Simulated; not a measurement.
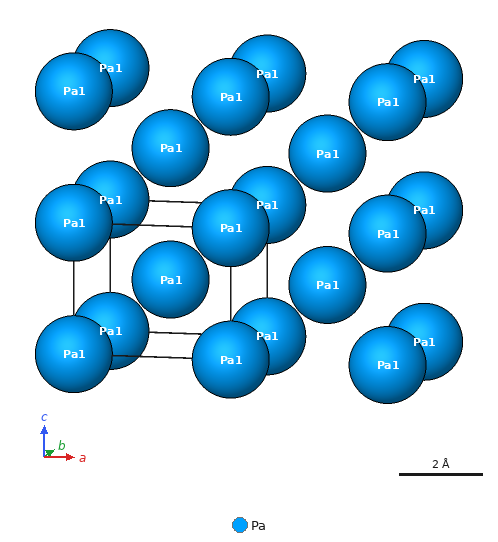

**Figure 1.** The input geometry (spheres-only view of the cell 2 times as large as that of the calculation, set on its symmetry axes, repeated 2 × 1 × 2, seen slightly off an axis; atoms are numbered from 1 in the order of the input).

**Single-point calculation of Pa**

Pa (I4/mmm, 1 atom in the cell), computed with DFT, LDA, all-electron LAPW, scalar-relativistic; levels and slopes on a fine mesh, independent-particle optical spectra, no spin polarisation (unnamed code).

The structure derives from an entry of the Crystallography Open Database. It belongs to a series of runs on one base structure; here: unnamed-code LAPW in place of Elk. Figures and captions count atoms from 1; the log counts them from 0 in places.

## Input file
```yaml
crystal:
  lattice:
    - [-1.9625, 1.9625, 1.619]
    - [1.9625, -1.9625, 1.619]
    - [1.9625, 1.9625, -1.619]
  atoms:
    - { symbol: Pa, position: [0.0, 0.0, 0.0] }
kpoints:
  mp_grid: { grid: [12, 12, 12] }
scf:
  occupations: { method: fermi_dirac, width: 0.0272 }
hamiltonian:
  xc: lda
  pseudopotentials: { kind: all_electron, lapw: { basis_error: 0.001 } }
output:
  forces: true
  stress: true
  eigenvalues: true
  eigenstates:
    nscf_kmesh: { grid: [20, 20, 20] }
    de_dk: true
    e_range: [-14, 14]
  optics:
    e_range: [0, 25]
    de: 0.2
    sigma: 0.15
    bands: { spectra_wanted_up_to: 25 }
    nscf_kmesh: { grid: [20, 20, 20] }
    drude_damping: 0.109
checkpoint:
  write: ck
  write_wavefunctions: false
```

Launch command:
```bash
dft run input.yaml --threads 1 --pin off --max-ram 3072MiB --backend cpu --events-out ev --progress --plain --runs-dir out
```

## Log
```
LAPW: plane waves up to 7.356 Å⁻¹, error target 1.0e-3 eV per atom; small_component_spin mean_spin; Pa in spheres of 1.607 Å, 31 of its electrons in bands, Dirac shells [] (how accurate: hamiltonian.pseudopotentials.lapw.basis_error, Limitations)
band count auto-derived: 25 (N_el = 31.0; filled up to band 16; 20 by the electrons, moments and atoms)
Engine: dft, x86_64-unknown-linux-gnu
Pseudopotentials: kind: all_electron
Pseudopotential: Pa, LAPW, valence charge 31, lapw/all_electron/scalar/gaussian/Pa, Koelling and Harmon's equation, gaussian nucleus
Functional definition: SPW92
  exchange = slater_x
  correlation = pw_c
Crystal: 1 atoms, lattice volume = 24.942 Å³
Basis set: ecut = 206.17448472565127 eV, 167 PW (Γ), exchange–correlation at level 2
Bands: 25, of which v1, the nominal top of the filled ones, is band 16 counted from 1 (15 counted from 0)
Symmetry: 16 space group operations
Space group: I4/mmm (ITA 139), of the structure as read, at distance tolerance 2.9e-5 Å
k-points: 163 of 1728
Non-local potential: Pa, projectors of the file, none
Initial density: superposition of atomic densities (chi_scale 0.1, normalization cell)
Initial wavefunctions: plane waves of lowest kinetic energy (no species holds an atomic orbital)
Functional: x = slater, c = lda
iter 1 solved again at ethr=9.42e-4 eV; its pass at ethr=1.00e-1 eV (dr2=2.92e-1 eV) is discarded
SCF iter   1: F=—  HF=-739532.017944 eV  |F-HF|=—  |Δ(HF+E_count)|=         —  Δρ=3.82e-2  dr2=2.93e-1  ethr=9.42e-4  ⟨swp⟩=2.3  Hψ=24998  notcnv=0
preconditioner: auto → Kerker (q_TF=auto, 2.829 Å⁻¹)  [metal: Δε(μ)=0.034 eV  Ē_g=14.341 eV  σ=0.027 eV  W_gap=0.29  n_scr=12 (ndim 8)  ℏωp=24.7 eV  f_vac=0.000  D(μ)=1.31/eV (n_scr^D=12)]
SCF iter   2: F=—  HF=-739530.018468 eV  |F-HF|=—  |Δ(HF+E_count)|=    2.00e0  Δρ=1.01e-2  dr2=2.95e-2  ethr=9.42e-4  ⟨swp⟩=3.0  Hψ=14530  notcnv=0
SCF iter   3: F=—  HF=-739529.813109 eV  |F-HF|=—  |Δ(HF+E_count)|=   2.05e-1  Δρ=9.99e-3  dr2=2.56e-2  ethr=9.50e-5  ⟨swp⟩=2.8  Hψ=13248  notcnv=0
SCF iter   4: F=—  HF=-739529.797278 eV  |F-HF|=—  |Δ(HF+E_count)|=         —  Δρ=3.28e-3  dr2=3.19e-3  ethr=8.25e-5  ⟨swp⟩=2.0  Hψ=12959  notcnv=0
the basis was enlarged: its passes take 655.9 KiB over the memory plan, 1 of 1 planned eigensolver slots
SCF iter   5: F=—  HF=-739529.791678 eV  |F-HF|=—  |Δ(HF+E_count)|=   5.60e-3  Δρ=2.54e-3  dr2=1.93e-3  ethr=1.03e-5  ⟨swp⟩=2.0  Hψ=12090  notcnv=0
SCF iter   6: F=—  HF=-739529.791428 eV  |F-HF|=—  |Δ(HF+E_count)|=   2.50e-4  Δρ=1.49e-3  dr2=6.33e-4  ethr=6.24e-6  ⟨swp⟩=2.0  Hψ=11554  notcnv=0
SCF iter   7: F=—  HF=-739529.790877 eV  |F-HF|=—  |Δ(HF+E_count)|=   5.51e-4  Δρ=5.47e-4  dr2=9.41e-5  ethr=2.04e-6  ⟨swp⟩=2.0  Hψ=11549  notcnv=0
iter 8 solved again at ethr=5.63e-9 eV; its pass at ethr=3.04e-7 eV (dr2=1.74e-6 eV) is discarded
SCF iter   8: F=—  HF=-739529.790735 eV  |F-HF|=—  |Δ(HF+E_count)|=   1.42e-4  Δρ=7.85e-5  dr2=1.75e-6  ethr=5.63e-9  ⟨swp⟩=2.0  Hψ=19060  notcnv=0
SCF iter   9: F=—  HF=-739529.790733 eV  |F-HF|=—  |Δ(HF+E_count)|=   2.33e-6  Δρ=1.73e-5  dr2=1.10e-7  ethr=5.63e-9  ⟨swp⟩=2.0  Hψ=11565  notcnv=0
SCF iter  10: F=—  HF=-739529.790733 eV  |F-HF|=—  |Δ(HF+E_count)|=   8.98e-8  Δρ=3.11e-6  dr2=3.15e-9  ethr=3.56e-10  ⟨swp⟩=2.0  Hψ=11565  notcnv=0
SCF iter  11: F=—  HF=-739529.790733 eV  |F-HF|=—  |Δ(HF+E_count)|=   3.49e-9  Δρ=1.44e-6  dr2=4.08e-10  ethr=1.02e-11  ⟨swp⟩=2.0  Hψ=11565  notcnv=0
SCF iter  12: F=-739529.790733 eV  HF=-739529.790733 eV  |F-HF|=0.00e0  |Δ(HF+E_count)|=  1.16e-10  Δρ=1.58e-7  dr2=4.68e-12  ethr=4.29e-12 (applied; sched 1.32e-12)  ⟨swp⟩=2.0  Hψ=11565  notcnv=0
SCF 1 converged in 12 iterations: F = -739529.790733 eV  dr2 = 4.68e-12
```

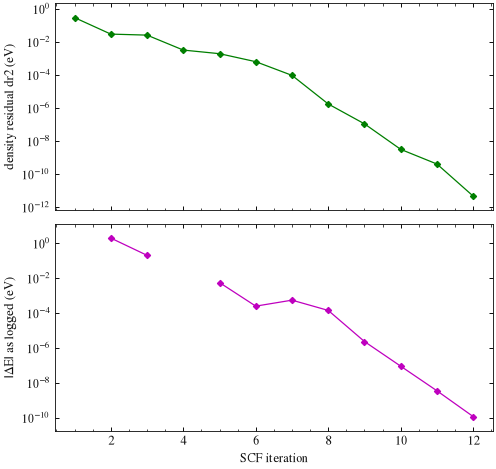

**Figure 2.** Convergence of the self-consistent field: density residual dr2 and size of the energy change against the SCF iteration. The residual falls at every step.

```
NSCF: frozen V_eff on 641 k-points
NSCF: frozen V_eff on 641 k-points
SCF converged after 12 iterations
Free energy (F): -739529.790733 eV
Harris-Foulkes:  -739529.790733 eV  (|F-HF|=0.00e0)
Internal energy: -739529.782176 eV  (E = F + TS)
E sigma→0 (E₀):  -739529.786454 eV
Entropy (-TS):   -0.008557 eV (-8.557 meV/atom)
Fermi energy:    26.645817 eV
--- Per-component energies (eV) ---
  E_band       = -2016.553377
  E_kinetic    = 887063.364890
  E_xc         = -12318.202952
  E_electrostatic = -1614274.944114  (all electrons and nuclei)
  E_smearing   = -0.008557  (= −TS)
  E_closure    = 0.000000  (closes the sum)
  E_atoms      = -739520.372453  (free atoms, spherical and without spin; not in F)
  Σ components = -739529.790733   (vs F -739529.790733, Δ=0.00e0)
  Basis errors (estimates in eV, not in F): energy 1.5e-4 per atom: plane waves 1.2e-4 (6.6e-5 summed), levels above the bands 5.2e-105, relativity 4.1e-9, radial functions 2.6e-5, core shells 4.0e-8; eigenvalues (radial functions only) 5.6e-7; not estimated: angular momenta, meshes, grids; target (lapw.basis_error) 1.0e-3; muffin-tin radii Pa 1.607 Å
--- Forces (eV/Å), atoms counted from 1 ---
  atom   1  Pa    -0.00000000    -0.00000000    -0.00000000
  max |Σ_I F_I| component: 9.86e-32 eV/Å
--- Stress (GPa, compression-positive) ---
       -7.298012       0.000000       0.000000
        0.000000      -7.298012       0.000000
        0.000000       0.000000     -10.074737
  P = ⅓ Tr σ = -8.2236 GPa (-82.236 kbar)
--- Band table (eV; the first three rows and the last of 163) ---
  k-point 0: bands = ["-264.4689", "-167.0459", "-167.0459", "-166.9962", "-63.3127", "-63.2731", "-63.2585", "-63.2585", "-63.2444", "-15.3796", "10.0541", "10.0541", "10.5037", "21.9909", "26.2868", "26.2868", "26.5000", "27.2016", "28.4770", "28.4770", "29.3839", "29.4203", "29.4809", "29.7915", "29.7915"]
  k-point 1: bands = ["-264.4689", "-167.0459", "-167.0459", "-166.9962", "-63.3127", "-63.2729", "-63.2586", "-63.2583", "-63.2444", "-15.3534", "9.7197", "10.0700", "10.4440", "22.3854", "26.0518", "26.2766", "26.8280", "27.2242", "28.4674", "28.4823", "28.8469", "29.4187", "29.4659", "29.7108", "30.7027"]
  k-point 2: bands = ["-264.4689", "-167.0459", "-167.0459", "-166.9962", "-63.3129", "-63.2724", "-63.2586", "-63.2576", "-63.2445", "-15.2810", "8.9017", "10.1135", "10.2846", "23.2020", "26.0019", "26.2501", "27.2229", "27.2917", "28.3560", "28.4616", "28.6732", "29.4158", "29.4913", "29.5489", "32.0984"]
  k-point 162: bands = ["-264.4689", "-167.0459", "-167.0459", "-166.9962", "-63.3146", "-63.2675", "-63.2550", "-63.2550", "-63.2456", "-14.6184", "7.2479", "7.2479", "8.8003", "22.6474", "23.3281", "27.1038", "27.7378", "27.7378", "27.9841", "28.8943", "28.8943", "29.0210", "36.6737", "36.6737", "37.5590"]
--- Fermi surface from the table of eigenstates, both spin states counted (twice the sheets' area in a run without spin) ---
  How far the three rows differ hints at the mesh's error and does not bound it.
  reading                E - E_F (eV)   area (Å⁻²)  resistivity times mean free path along x, y, z (Ω·m²), under one mean free path over the surface
  by tetrahedra               -0.0155       75.448  4.0172e-16  4.0172e-16  4.1235e-16
  by the states' slopes       -0.0097       75.661  4.1497e-16  4.1497e-16  3.8387e-16
  on every second point       -0.0290       67.223  4.5152e-16  4.5152e-16  4.6142e-16
```

## Key numbers

```csv
quantity,value
outcome,converged
space group (tolerance 0.01 Å),I4/mmm (139)
electrons in bands (core shells apart),31
free energy,−739529.7907 eV
Fermi energy,26.646 eV
pressure,−8.22 GPa
largest force (length of the vector),under 0.001 eV/Å
hardware,"1 thread of Intel Xeon (Granite Rapids), 64 GiB of memory available, shared host"
wall time,83 s
peak memory,0.61 GiB
```

## Notes

Warnings of the run: the optical spectrum is taken on partly filled bands. Spin–orbit coupling is left out, which matters for Pa. The cell is under a tension of 8.2 GPa at this level, so it is not at its equilibrium volume.
